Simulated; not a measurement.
**Phonon transport in C (Diamond, Fd-3m)**

How well does the lattice of C (Diamond) conduct heat?

Measurements to reproduce:
- thermal conductivity 2200 W/m/K near room temperature (given in “Predicting the lattice thermal conductivity of solids by solving the Boltzmann transport equation: AFLOW - AAPL an automated, accurate and efficient framework”, 2017, arXiv:1611.05481)

Program: an electronic-structure code. Level of theory: DFT LDA, scalar-relativistic, plane waves, PAW; PAW set soft_1. Results are calculated unless marked as measured.

## (1) The structure

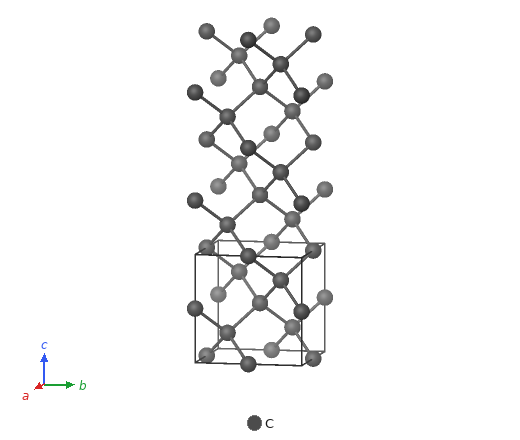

Start, viewed slightly off an axis; carbon dark grey. 1×1×3 cells are drawn. This picture shows the conventional cell, with its axes. Some periodic images of atoms are drawn too.

Structure file:

```cif
data_structure
_symmetry_space_group_name_H-M 'Fd-3m:1'
_symmetry_Int_Tables_number 227
_cell_length_a 3.5667
_cell_length_b 3.5667
_cell_length_c 3.5667
_cell_angle_alpha 90.000
_cell_angle_beta 90.000
_cell_angle_gamma 90.000
_cell_volume 45.37
loop_
_atom_site_label
_atom_site_type_symbol
_atom_site_symmetry_multiplicity
_atom_site_Wyckoff_symbol
_atom_site_fract_x
_atom_site_fract_y
_atom_site_fract_z
_atom_site_occupancy
C1 C 8 b 0.00000 0.00000 0.50000 1
```

## (2) A first coarse run

Before spending time, one coarse run tells the gap and the pressure of the starting cell.

Contents of input.yaml:

```yaml
crystal:
  lattice:
    - [0.0, 1.78337, 1.78337]
    - [1.78337, 0.0, 1.78337]
    - [1.78337, 1.78337, 0.0]
  atoms:
    - { symbol: C, position: [0.0, 0.0, 0.0] }
    - { symbol: C, position: [0.25, 0.25, 0.25] }
kpoints:
  mp_grid: { grid: [8, 8, 8] }
hamiltonian:
  xc: lda
  pseudopotentials: { kind: paw, paw: { folder: soft_1 }, xc_functional: pbe }
scf:
  occupations: { method: gaussian, width: 0.1 }
  lower_state_search: "off"
output:
  forces: true
  stress: true
  eigenvalues: true
```

Launch:

```console
$ dft run input.yaml --threads 18 --pin off --max-ram 92160MiB --backend cuda --events-out ev --progress --plain --runs-dir out
```

Numbers of over 12 decimals in the logs are rounded to 6 here.

The program printed:

```text
Engine: dft, aarch64-unknown-linux-gnu
Pseudopotentials: kind: paw
Pseudopotential: C, paw, valence charge 4, recommended cutoff 420 eV (normal), soft_1/C.paw
Functional definition: SPW92
  exchange = slater_x
  correlation = pw_c
device memory: the entry about to start is reckoned to put 0.5 GiB on a device that reports 182.5 GiB free
GPU FFT provider: cuFFT
GPU libraries: cuBLAS 13.8.1, cuFFT 12.4.0, cuSOLVER 12.3.2
GPU matrix products: emulated (plane waves: as basis.precision tells), large ones in fixed point in workspaces of 1.00 GiB
Crystal: 2 atoms, lattice volume = 11.344 Å³
Basis set: ecut = 420 eV, 229 PW (Γ)
Bands: 8, of which v1, the nominal top of the filled ones, is band 4 counted from 1 (3 counted from 0)
Symmetry: 48 space group operations
Space group: Fd-3m (ITA 227), of the structure as read, at distance tolerance 2.2e-5 Å
k-points: 29 of 512
Non-local potential: C, projectors of the file, l = 0: 2, l = 1: 2, l = 2: 1
PAW form: soft (Blöchl's): semilocal exchange-correlation on the pseudo side does not see the compensation charge
PAW frozen core: C, regenerated for the run's functional, and the local potential with it (the file was generated under x = pbe(κ = 0.804, μ = 0.219515), c = pbe(β = 0.066725))
PAW one-centre angular grid: C, 110 points (default); XC on 64 Gauss nodes
Initial density: superposition of atomic densities (chi_scale 0.1, normalization cell)
Initial wavefunctions: pseudopotential atomic-orbital guess
GPU buffer pool allocated for 5832 grid points (all kernels)
GPU transforms: local potential and band sums: pruned to the plane-wave sphere, on 18×18×18
Functional: x = slater, c = lda
SCF iter   1: F=—  HF=-486.648618 eV  |F-HF|=—  |Δ(HF+E_count)|=         —  Δρ=1.40e-1  dr2=1.57e0  ethr=3.10e-3  ⟨swp⟩=4.0  Hψ=1522  notcnv=0
preconditioner: auto → none  [insulator: Δε(μ)=4.936 eV  Ē_g=19.537 eV  σ=0.100 eV  W_gap=1.00  n_scr=0 (ndim 8)  ℏωp=31.2 eV  f_vac=0.000  D(μ)=0.00/eV (n_scr^D=0)  ε∞_Penn≈3.5]
SCF iter   2: F=—  HF=-486.074027 eV  |F-HF|=—  |Δ(HF+E_count)|=   5.75e-1  Δρ=5.81e-2  dr2=2.58e-1  ethr=3.10e-3  ⟨swp⟩=2.7  Hψ=671  notcnv=0
SCF iter   3: F=—  HF=-485.975396 eV  |F-HF|=—  |Δ(HF+E_count)|=   9.86e-2  Δρ=3.64e-3  dr2=4.89e-4  ethr=3.10e-3  ⟨swp⟩=2.4  Hψ=461  notcnv=0
SCF iter   4: F=—  HF=-485.975550 eV  |F-HF|=—  |Δ(HF+E_count)|=   1.54e-4  Δρ=1.72e-4  dr2=9.36e-7  ethr=6.11e-6  ⟨swp⟩=2.0  Hψ=328  notcnv=0
SCF iter   5: F=—  HF=-485.975572 eV  |F-HF|=—  |Δ(HF+E_count)|=   2.22e-5  Δρ=1.98e-5  dr2=1.08e-8  ethr=1.17e-8  ⟨swp⟩=1.8  Hψ=288  notcnv=0
SCF iter   6: F=-485.975572 eV  HF=-485.975572 eV  |F-HF|=2.98e-11  |Δ(HF+E_count)|=   2.48e-9  Δρ=8.06e-7  dr2=4.45e-11  ethr=1.35e-10  ⟨swp⟩=2.2  Hψ=1068  notcnv=0
SCF 1 converged in 6 iterations: F = -485.975572 eV  dr2 = 4.45e-11
  greatest PAW one-centre occupation: 0.638 electrons in one spin orbital (limit 2), on the C atom at site 1 (counted from 0), in its partial waves of l = 0
SCF converged after 6 iterations
Free energy (F): -485.975572 eV
Harris-Foulkes:  -485.975572 eV  (|F-HF|=2.98e-11)
Internal energy: -485.975572 eV  (E = F + TS)
E sigma→0 (E₀):  -485.975572 eV
Fermi energy:    15.146383 eV
--- Per-component energies (eV) ---
  E_band       = 33.464008
  E_kinetic    = 179.572116
  E_local      = -112.101556  (includes V_loc(G=0)·N_el)
  E_nonlocal   = 47.753939
  E_hartree    = 26.241191
  E_xc         = -94.671037
  E_vxc        = -117.229185  (∫ρ·V_xc dr)
  E_paw        = -184.934564  (= ΣΔE_a)
  E_vpaw       = -17.013786  (= ΣTr[D̂ρ^β])
  E_aug_tail   = 0.000037  (compensation charges beyond the density's cutoff)
  E_ewald      = -347.961363
  E_core_change = 0.125665  (= ΣΔE_core)
  E_smearing   = -0.000000  (= −TS)
  E_closure    = -0.000000  (closes the sum)
  Σ components = -485.975572   (vs F -485.975572, Δ=0.00e0)
--- Forces (eV/Å), atoms counted from 1 ---
  atom   1  C      0.00000000     0.00000000    -0.00000000
  atom   2  C      0.00000000     0.00000000    -0.00000000
  max |Σ_I F_I| component: 1.67e-16 eV/Å
--- Stress (GPa, compression-positive) ---
      -13.191281       0.000000       0.000000
        0.000000     -13.191281       0.000000
        0.000000      -0.000000     -13.191281
  P = ⅓ Tr σ = -13.1913 GPa (-131.913 kbar)
--- Band table (eV; the first three rows and the last of 29) ---
  k-point 0: bands = ["-8.2429", "13.0937", "13.0937", "13.0937", "18.6328", "18.6328", "18.6328", "26.5699"]
  k-point 1: bands = ["-7.8108", "10.7026", "12.4417", "12.4417", "19.4850", "19.4850", "19.9290", "26.8680"]
  k-point 2: bands = ["-6.5271", "6.5545", "11.3485", "11.3485", "20.8146", "20.8146", "21.2697", "27.6251"]
  k-point 28: bands = ["1.3050", "1.3050", "4.7283", "4.7283", "23.5364", "23.5364", "25.3956", "25.3956"]
```

Run time: 1.5 s. Hardware: 1 × NVIDIA GB200 with 18 threads of Arm Neoverse V2, shared host; peak memory 0.98 GiB.

A gap read on the k-mesh alone can miss the band edges.

Numbers from this step:

```yaml
pressure: -13.19 GPa
gap_on_the_k_mesh: 4.107 eV
volume_per_atom: 5.672 Å³/atom
```

The start is under -13 GPa at this level and looks like an insulator or semiconductor on this mesh.

## (3) A loose first relaxation

The start is far from rest, so a relaxation with loose thresholds first brings it near the minimum.

Changes to input.yaml since step 2:

```diff
@@ -9,3 +9,3 @@
 kpoints:
-  mp_grid: { grid: [8, 8, 8] }
+  mp_grid: { grid: [10, 10, 10] }
 hamiltonian:
@@ -20 +20,6 @@
   eigenvalues: true
+relax:
+  adjacent_minimum: "off"
+  f_tol: 0.05
+  max_steps: 80
+  cell: { stress_tol: 0.5 }
```

The program printed:

```text
[...]
Crystal: 2 atoms, lattice volume = 11.344 Å³
Basis set: ecut = 420 eV, 229 PW (Γ)
Bands: 8, of which v1, the nominal top of the filled ones, is band 4 counted from 1 (3 counted from 0)
Symmetry: 48 space group operations
[...]
k-points: 47 of 1000
[...]
SCF iter   1: F=—  HF=-486.649041 eV  |F-HF|=—  |Δ(HF+E_count)|=         —  Δρ=1.40e-1  dr2=1.57e0  ethr=3.10e-3  ⟨swp⟩=4.0  Hψ=2462  notcnv=0
[...]
SCF iter   2: F=—  HF=-486.074720 eV  |F-HF|=—  |Δ(HF+E_count)|=   5.74e-1  Δρ=5.81e-2  dr2=2.58e-1  ethr=3.10e-3  ⟨swp⟩=2.7  Hψ=1092  notcnv=0
[...]
SCF iter   6: F=-485.976264 eV  HF=-485.976264 eV  |F-HF|=7.09e-11  |Δ(HF+E_count)|=   1.97e-9  Δρ=1.15e-6  dr2=1.03e-10  ethr=1.52e-10  ⟨swp⟩=1.9  Hψ=1747  notcnv=0
SCF 1 converged in 6 iterations: F = -485.976264 eV  dr2 = 1.03e-10
[...]
relax step   1: F+E_penalty+E_count = -485.97626412 eV  Δ(F+E_penalty+E_count) = +0.000e0 eV  max|allowed force component| = 2.313e-17 eV/Å  Δτ_max = 0.0000 Å  P = -13.209 GPa  Ω = 11.344 Å³  (6 SCF iters, dr2 threshold 1.00e-7 eV, accepted)
[...]
Crystal: 2 atoms, lattice volume = 11.139 Å³
[...]
iter 1 solved again at ethr=2.87e-5 eV; its pass at ethr=3.10e-3 eV (dr2=2.29e-3 eV) is discarded
[...]
SCF iter   2: F=—  HF=-485.989226 eV  |F-HF|=—  |Δ(HF+E_count)|=   8.58e-4  Δρ=1.87e-3  dr2=3.46e-4  ethr=2.78e-5  ⟨swp⟩=2.0  Hψ=545  notcnv=0
[...]
SCF iter   6: F=-485.989087 eV  HF=-485.989087 eV  |F-HF|=3.41e-13  |Δ(HF+E_count)|=  4.66e-12  Δρ=1.72e-7  dr2=8.38e-13  ethr=1.00e-12  ⟨swp⟩=1.0  Hψ=940  notcnv=0
SCF 2 converged in 6 iterations: F = -485.989087 eV  dr2 = 8.38e-13
[...]
relax step   2: F+E_penalty+E_count = -485.98908739 eV  Δ(F+E_penalty+E_count) = -1.282e-2 eV  max|allowed force component| = 2.336e-16 eV/Å  Δτ_max = 0.0000 Å  P = -5.195 GPa  Ω = 11.139 Å³  energy of the carried Pulay correction = +1.015e-3 eV  (6 SCF iters, dr2 threshold 2.00e-7 eV, accepted)
[...]
Crystal: 2 atoms, lattice volume = 11.011 Å³
Basis set: ecut = 420 eV, 181 PW (Γ)
[...]
SCF iter   6: F=-485.991758 eV  HF=-485.991758 eV  |F-HF|=1.14e-13  |Δ(HF+E_count)|=  2.50e-12  Δρ=1.42e-7  dr2=5.62e-13  ethr=1.00e-12  ⟨swp⟩=1.0  Hψ=940  notcnv=0
SCF 3 converged in 6 iterations: F = -485.991758 eV  dr2 = 5.62e-13
[...]
relax step   3: F+E_penalty+E_count = -485.99175783 eV  Δ(F+E_penalty+E_count) = -2.670e-3 eV  max|allowed force component| = 1.584e-16 eV/Å  Δτ_max = 0.0000 Å  P = +0.201 GPa  Ω = 11.011 Å³  energy of the carried Pulay correction = +1.663e-3 eV  (6 SCF iters, dr2 threshold 2.00e-7 eV, accepted)
[...]
SCF iter   1: F=—  HF=-485.990376 eV  |F-HF|=—  |Δ(HF+E_count)|=         —  Δρ=1.72e-4  dr2=3.94e-7  ethr=8.71e-9  ⟨swp⟩=3.0  Hψ=3657  notcnv=0
[...]
SCF iter   2: F=—  HF=-485.990377 eV  |F-HF|=—  |Δ(HF+E_count)|=   2.21e-7  Δρ=8.54e-5  dr2=9.16e-8  ethr=4.93e-9  ⟨swp⟩=1.0  Hψ=376  notcnv=0
[...]
SCF iter   3: F=-485.990377 eV  HF=-485.990377 eV  |F-HF|=1.17e-10  |Δ(HF+E_count)|=   8.80e-8  Δρ=2.92e-6  dr2=1.38e-10  ethr=1.15e-9  ⟨swp⟩=2.0  Hψ=561  notcnv=0
[...]
SCF iter   7: F=-485.990377 eV  HF=-485.990377 eV  |F-HF|=1.71e-13  |Δ(HF+E_count)|=  2.27e-13  Δρ=2.16e-10  dr2=4.09e-18  ethr=1.00e-12  ⟨swp⟩=1.0  Hψ=940  notcnv=0
SCF 4 converged in 7 iterations: F = -485.990377 eV  dr2 = 4.09e-18
relax step   4: F+E_penalty+E_count = -485.99037662 eV  Δ(F+E_penalty+E_count) = +1.381e-3 eV  max|allowed force component| = 1.307e-16 eV/Å  Δτ_max = 0.0000 Å  P = -0.015 GPa  Ω = 11.011 Å³  stress off target by 1.48e-2 GPa  SCF on the basis re-selected at this cell (its energy is not comparable with the rows above)  (7 SCF iters)
basis re-selected at this cell: Δ(F+E_penalty+E_count) = +1.381e-3 eV, ΔP = -0.216 GPa vs the last step (what re-selecting the basis moved, of the pressure what is left beyond the Pulay correction that the steps carried, after the strain that the cell walked since its last selection, with what the two solves' SCF thresholds leave and, on support functions, any second-order correction that the steps lacked; it is no m [...]
SCF converged after 7 iterations
Free energy (F): -485.990377 eV
[...]
Internal energy: -485.990377 eV  (E = F + TS)
E sigma→0 (E₀):  -485.990377 eV
Fermi energy:    15.743080 eV
[...]
--- Stress (GPa, compression-positive) ---
       -0.014838       0.000000      -0.000000
        0.000000      -0.014838      -0.000000
       -0.000000      -0.000000      -0.014838
  P = ⅓ Tr σ = -0.0148 GPa (-0.148 kbar)
--- Band table (eV; the first three rows and the last of 47) ---
[...]
--- Relaxed structure (3 steps of the walk, 3 accepted, 1 SCFs on fresh bases) ---
  F+E_penalty+E_count = -485.99037662 eV   max|allowed force component| = 1.307e-16 eV/Å   (the final SCF, on the basis selected at the relaxed cell)
  cell:  # Å, volume = 11.0108 Å³
    - [0, 1.765749, 1.765749]
    - [1.765749, 0, 1.765749]
    - [1.765749, 1.765749, 0]
  atoms:
    - { symbol: C, position: [0, 0, 0] }
    - { symbol: C, position: [0.25, 0.25, 0.25] }
```

The job ended after 2.1 s (1 × NVIDIA GB200 with 18 threads; peak memory 1 GiB; 3.9 s of CPU time).

Relaxation path:

```tsv
step	energy less that of the first step (eV)	largest force component (eV/Å)	pressure (GPa)	volume (Å³)
1	0.0000	0.0000	-13.21	11.34
2	-0.0128	0.0000	-5.19	11.14
3	-0.0155	0.0000	0.20	11.01
4*	-0.0141	0.0000	-0.01	11.01
```

Relaxation steps marked * repeat the geometry before them on a plane-wave basis chosen anew for their cell, so energy and pressure can jump there.

Forces are held to the 48 operations that the run works with; a distortion that breaks them can't arise in this run.

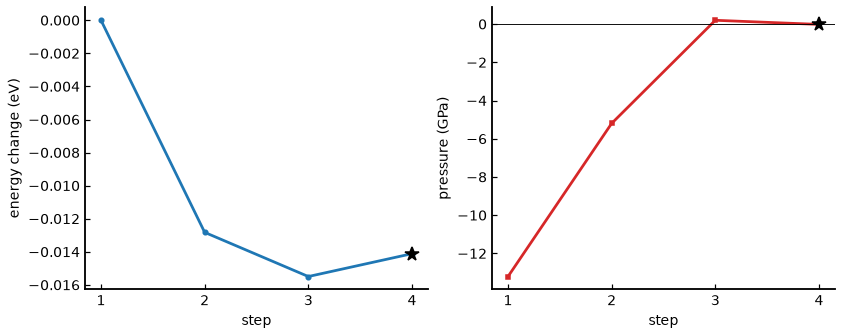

Energy and pressure along the relaxation. Stars mark steps on a basis chosen anew.

```tsv
conventional cell, symmetrised	before	after	change
a (Å)	3.567	3.531	-1.0 %
b (Å)	3.567	3.531	-1.0 %
c (Å)	3.567	3.531	-1.0 %
volume (Å³/atom)	5.67	5.51	-2.9 %
```

Final coordinates:

```xyz
2
Lattice="0.0000 1.7657 1.7657 1.7657 0.0000 1.7657 1.7657 1.7657 0.0000" Properties=species:S:1:pos:R:3 pbc="T T T"
C     0.0000    0.0000    0.0000
C     0.8829    0.8829    0.8829
```

Numbers from this step:

```yaml
pressure: -0.01484 GPa
gap_on_the_k_mesh: 4.211 eV
volume_per_atom: 5.505 Å³/atom
```

The relaxation ends with a pressure of -0.01 GPa.

## (4) Relaxation

Phonons are second derivatives about a minimum, so cell and atoms are relaxed first, inside the symmetry of the start.

input.yaml, the sections that differ from step 3:

```yaml
crystal:
  lattice:
    - [0.0, 1.7657492451, 1.7657492451]
    - [1.7657492451, 0.0, 1.7657492451]
    - [1.7657492451, 1.7657492451, 0.0]
  atoms:
    - { symbol: C, position: [0.0, 0.0, 0.0] }
    - { symbol: C, position: [0.25, 0.25, 0.25] }
kpoints:
  mp_grid: { grid: [12, 12, 12] }
scf:
  occupations: { method: gaussian, width: 0.02 }
  lower_state_search: "off"
relax:
  adjacent_minimum: "off"
  f_tol: 0.005
  max_steps: 80
  cell: { stress_tol: 0.05 }
# hamiltonian, output: as in step 3
```

The program printed:

```text
[...]
GPU FFT provider: cuFFT
GPU libraries: cuBLAS 13.8.1, cuFFT 12.4.0, cuSOLVER 12.3.2
[...]
Crystal: 2 atoms, lattice volume = 11.011 Å³
Basis set: ecut = 420 eV, 181 PW (Γ)
Bands: 8, of which v1, the nominal top of the filled ones, is band 4 counted from 1 (3 counted from 0)
Symmetry: 48 space group operations
[...]
k-points: 72 of 1728
[...]
P = ⅓ Tr σ = -0.0213 GPa (-0.213 kbar)
--- Band table (eV; the first three rows and the last of 72) ---
[...]
--- Relaxed structure (1 steps of the walk, 1 accepted, 1 SCFs on fresh bases) ---
[...]
cell:  # Å, volume = 11.0108 Å³
    - [0.0, 1.7657492451, 1.7657492451]
    - [1.7657492451, 0.0, 1.7657492451]
    - [1.7657492451, 1.7657492451, 0.0]
  atoms:
    - { symbol: C, position: [0.0, 0.0, 0.0] }
    - { symbol: C, position: [0.25, 0.25, 0.25] }
[key lines of the parts left out:]
SCF converged after 7 iterations
Free energy (F): -485.990475 eV
Fermi energy:    15.738950 eV
```

Wall time 1.7 s (1 × NVIDIA GB200 with 18 threads); peak memory 0.98 GiB.

Little changed from the start: no atom moved by 0.005 Å and no cell edge by 0.1 %.

Numbers from this step:

```
pressure          : -0.02129 GPa
gap on the k-mesh : 4.202 eV
```

## (5) Tight relaxation

The thresholds are tightened for a last relaxation ahead of the phonons, and where mesh or smearing change with them the cell follows.

input.yaml, the sections that differ from step 4:

```yaml
scf:
  occupations: { method: fixed }
  lower_state_search: "off"
relax:
  adjacent_minimum: "off"
  f_tol: 0.001
  max_steps: 60
  cell: { stress_tol: 0.01 }
# crystal, kpoints, hamiltonian, output: as in step 4
```

The program printed:

```text
[...]
GPU FFT provider: cuFFT
GPU libraries: cuBLAS 13.8.1, cuFFT 12.4.0, cuSOLVER 12.3.2
[...]
Crystal: 2 atoms, lattice volume = 11.011 Å³
Basis set: ecut = 420 eV, 181 PW (Γ)
Bands: 8, of which v1, the nominal top of the filled ones, is band 4 counted from 1 (3 counted from 0)
Symmetry: 48 space group operations
[...]
k-points: 72 of 1728
[...]
0.000000      -0.000000      -0.009032
  P = ⅓ Tr σ = -0.0090 GPa (-0.090 kbar)
--- Band table (eV; the first three rows and the last of 72) ---
[...]
--- Relaxed structure (2 steps of the walk, 2 accepted, 1 SCFs on fresh bases) ---
[...]
cell:  # Å, volume = 11.0105 Å³
    - [0, 1.765734, 1.765734]
    - [1.765734, 0, 1.765734]
    - [1.765734, 1.765734, 0]
  atoms:
    - { symbol: C, position: [0, 0, 0] }
    - { symbol: C, position: [0.25, 0.25, 0.25] }
[key lines of the parts left out:]
SCF converged after 2 iterations
Free energy (F): -485.990476 eV
Fermi energy:    13.638616 eV
```

The job ended after 1.9 s (1 × NVIDIA GB200 with 18 threads; peak memory 0.98 GiB; 3.6 s of CPU time).

Little changed from the start: no atom moved by 0.005 Å and no cell edge by 0.1 %.

Numbers from this step:

- pressure: -0.009032 GPa

The residual pressure is -0.0090 GPa, small enough for phonons.

## (6) A faulty attempt

This input was changed on purpose, to see how the program answers.

Contents of input.yaml:

```yaml
crystal:
  lattice:
    - [0.0, 1.7657338789, 1.7657338789]
    - [1.7657338789, 0.0, 1.7657338789]
    - [1.7657338789, 1.7657338789, 0.0]
  atoms:
    - { symbol: C, position: [0.0, 0.0, 0.0] }
    - { symbol: C, position: [0.25, 0.25, 0.25] }
kpoints:
  mp_grid: { grid: [12, 12, 12] }
hamiltonian:
  xc: lda
  pseudopotentials: { kind: paw, paw: { folder: soft_1 }, xc_functional: pbe }
scf:
  occupations: { method: fixed }
  lower_state_search: "off"
  max_iter: 60
output:
  eigenvalues: true
phonons:
  method: dfpt
  qmesh: [3, 3, 3]
  third_order: { supercell: [3, 3, 3], pair_cutoff: 1.679 }
  lattice_thermal_conductivity:
    qmesh: [15, 15, 15]
    temperatures: [300]
    isotope_mass_variance: [{ species: C, variance: 7.387e-05 }]
```

The program printed:

```text
Error: 2 input errors — fix all and re-run
  1. invalid value for `phonons.third_order`: set with method: dfpt — the third-order batch displaces pairs of atoms in a supercell, which dfpt does not build; remove third_order or use method: fd, without the keys that are dfpt's alone (method's entry in the input reference names them)
```

Wall time 0.04 s (18 threads); peak memory 0.035 GiB.

The program refused the input before any cycle.

The program's message: “Error: 2 input errors — fix all and re-run
  1. invalid value for `phonons.third_order`: set with method: dfpt — the third-order batch displaces pairs of atoms in a supercell, which dfpt does not buil …”

The fault put into the input: third order asked of linear response.

[end of part 1 of 3]

[Logs are printed without paths, hosts, clocks, repeated set-up lines and the standing remarks that a program may print on its own settings, such as how far it seeks lower states.]

[Hosts, paths, dates, database ids (printed as entryN), source tags and the programs' standing remarks are cut or masked in the printed files.]

[A step with changed settings may run another functional than the one named; its input shows which.]
